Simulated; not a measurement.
# SiGe2H (quartet): one geometry, many settings

Aim: run SiGe2H (quartet) at one geometry under a spread of methods and options, and see what each costs and gives.

Program: an electronic-structure code, Gaussian basis. Level of theory: the settings change from run to run. These are calculated values, not measurements.

27 further runs of the same task are left out: 1 for a known fault of the program, 14 that didn't finish, 12 set aside as unsound or not needed. Runs told in other sessions of the task aren't counted.

## 1. The system

The geometry is a PBE0/def2-TZVP stationary point (not a proven minimum) of the parent state, kept for this charge and spin. No spin-orbit coupling is included. The filled d shell of Ge may be among the frozen orbitals whatever the setting's name suggests.

4 atoms, charge 0, spin multiplicity 4.

Atoms are counted from 1 here; the program's logs count them from 0.

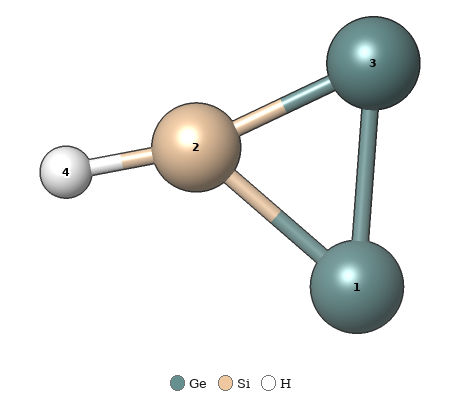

The geometry (germanium teal, silicon light orange, hydrogen white); atoms are numbered from 1 in the order of the file.

## 2. CCSD(T) on ROHF/cc-pVDZ

The input, in.yaml:

```yaml
crystal:
  periodic: [false, false, false]
  atoms:
    - {symbol: Ge, position_ang: [0.000000, -0.254406, 1.307346]}
    - {symbol: Si, position_ang: [0.000000, 1.579840, -0.232472]}
    - {symbol: Ge, position_ang: [0.000000, -0.398617, -1.218485]}
    - {symbol: H, position_ang: [0.000000, 3.040813, 0.073648]}
basis:
  gaussian: {orbitals: cc-pVDZ}
magnetization: {spin_polarized: false, initial_magnetization: 3}
correlation: {method: ccsd_t, electrons: outside_noble_gas, diis_vectors: 2}
accuracy: high
scf: {lower_state_search: off}
```

On the command line:

```sh
> dft run in.yaml --threads 1 --pin off --events-out ev --progress --plain --max-ram 2393MiB
```

Log, cut to the lines that bear on the results:

```text
Functional definition: HF
  name "HF"
  cite "Fock, Z. Phys. 61, 126 (1930) doi:10.1007/BF01340294"
  parent pbe
[...]
1612 factors; integrals over basis functions are off by at most 4.4e-9 eV
[...]
mean field -120820.30139674 eV, -4440.0641813884 hartree, gradient 5.9e-8 eV, S^2 3.750000; 0 other end points of the search recorded, 0 dependent functions left out
33 core orbitals not correlated: weight in the atoms' cores, before any rotation towards them, 1.000 or more for the frozen orbitals, at most 0.000 for the correlated occupied ones
reference -120820.30139674 eV, -4440.0641813884 hartree; 8, 5 occupied and 36, 39 virtual orbitals, 1612 factors
second order -6.31726477 eV of doubles, -0.09252215 eV of singles
cycle   1  -6.86901470 eV  change   -4.6e-1 eV  update   9.9e-2
[...]
cycle  45  -7.25002952 eV  change   1.9e-10 eV  update   1.4e-9
perturbative correction -0.42183032 eV, -0.0155019785 hartree
Total energy: -120827.97325658 eV, -4440.3461170377 hartree
Checks for a lower state left out: stability, starts, cluster_reference, orbital_swaps, neighbouring_geometries, increment
```

Wall time 9 s (1 thread of Arm Neoverse V2, shared host); peak memory 0.27 GiB.

From the report: correlation -7.6719 eV; T1 0.033; largest double amplitude 0.11.

## 3. CCSD on ROHF/cc-pVDZ

Changes to in.yaml since step 2:

```diff
@@ -10,4 +10,3 @@
 magnetization: {spin_polarized: false, initial_magnetization: 3}
-correlation: {method: ccsd_t, electrons: outside_noble_gas, diis_vectors: 2}
-accuracy: high
+correlation: {method: ccsd, electrons: outside_noble_gas}
 scf: {lower_state_search: off}
```

Launched as before.

Log, cut to the lines that bear on the results:

```text
Functional definition: HF
  name "HF"
  cite "Fock, Z. Phys. 61, 126 (1930) doi:10.1007/BF01340294"
  parent pbe
[...]
885 factors; integrals over basis functions are off by at most 1.2e-3 eV
[...]
mean field -120820.30126256 eV, -4440.0641764575 hartree, gradient 2.1e-6 eV, S^2 3.750000; 0 other end points of the search recorded, 0 dependent functions left out
33 core orbitals not correlated: weight in the atoms' cores, before any rotation towards them, 1.000 or more for the frozen orbitals, at most 0.000 for the correlated occupied ones
reference -120820.30126256 eV, -4440.0641764575 hartree; 8, 5 occupied and 36, 39 virtual orbitals, 885 factors
second order -6.31724091 eV of doubles, -0.09252217 eV of singles
cycle   1  -6.86901378 eV  change   -4.6e-1 eV  update   9.9e-2
[...]
cycle  15  -7.25003867 eV  change    1.4e-6 eV  update   1.4e-5
Total energy: -120827.55130123 eV, -4440.3306104645 hartree
Checks for a lower state left out: stability, starts, cluster_reference, orbital_swaps, neighbouring_geometries, increment
```

Run time: 3.1 s. Hardware: 1 thread of Arm Neoverse V2, shared host.

From the report: correlation -7.2500 eV; T1 0.033; largest double amplitude 0.11.

## 4. HF (UHF)/cc-pVDZ

Changes to in.yaml since step 3:

```diff
@@ -9,4 +9,5 @@
   gaussian: {orbitals: cc-pVDZ}
-magnetization: {spin_polarized: false, initial_magnetization: 3}
-correlation: {method: ccsd, electrons: outside_noble_gas}
-scf: {lower_state_search: off}
+magnetization: {spin_polarized: true, initial_magnetization: 3}
+hamiltonian: {xc: hf, pseudopotentials: {relativity: scalar}}
+accuracy: high
+output: {forces: true, orbitals: {seedname: orbitals}}
```

Launched as before.

Log, cut to the lines that bear on the results:

```text
Functional definition: HF
  name "HF"
  cite "Fock, Z. Phys. 61, 126 (1930) doi:10.1007/BF01340294"
  parent pbe
[...]
1618 factors; integrals over basis functions are off by at most 4.4e-9 eV
[...]
mean field -121766.95551226 eV, -4474.8530784688 hartree, gradient 3.8e-8 eV, S^2 4.146492; 6 other end points of the search recorded, 0 dependent functions left out
[...]
reference -121766.95551226 eV, -4474.8530784688 hartree; 41, 38 occupied and 36, 39 virtual orbitals, 1618 factors
Total energy: -121766.95551226 eV, -4474.8530784688 hartree
Relativity: scalar
Atom 0 at     0.000000    -0.254406     1.307346 Å, force    -0.000000    -0.081185     1.190690 eV/Å
Atom 1 at     0.000000     1.579840    -0.232472 Å, force     0.000000     1.672043     0.828869 eV/Å
Atom 2 at     0.000000    -0.398617    -1.218485 Å, force     0.000000    -1.458735    -1.862929 eV/Å
Atom 3 at     0.000000     3.040813     0.073648 Å, force     0.000000    -0.132123    -0.156630 eV/Å
Dipole moment:     0.000000     0.264090     0.014531 e Å
```

It took 30 s on 1 thread of Arm Neoverse V2, shared host; peak memory 0.36 GiB.

From the report: ⟨S²⟩ of the determinant 4.146 (pure quartet: 3.75).

## 5. The runs in one table

```tsv
level	correlated	functions	energy (eV)	time
CCSD(T) on ROHF/cc-pVDZ	outside noble gas	77	-120827.9733	9 s
CCSD on ROHF/cc-pVDZ	outside noble gas	77	-120827.5513	3.1 s
HF (UHF)/cc-pVDZ (relativity set)		77	-121766.9555	30 s
```

## 6. Results

```
quantity                                    value
    runs                                        3
quickest              CCSD on ROHF/cc-pVDZ, 3.1 s
 slowest  HF (UHF)/cc-pVDZ (relativity set), 30 s
```

What this shows: Total energies in different bases, with other cores or another treatment of relativity can't be set against each other. «valence» and «outside noble gas» are the program's key words; the logs give how many orbitals each freezes, and for Ga to Kr the 3d shell needn't follow the word's plain sense. HF (UHF)/cc-pVDZ (relativity set) took 10 times as long as CCSD on ROHF/cc-pVDZ; the jobs differ in more than the method.
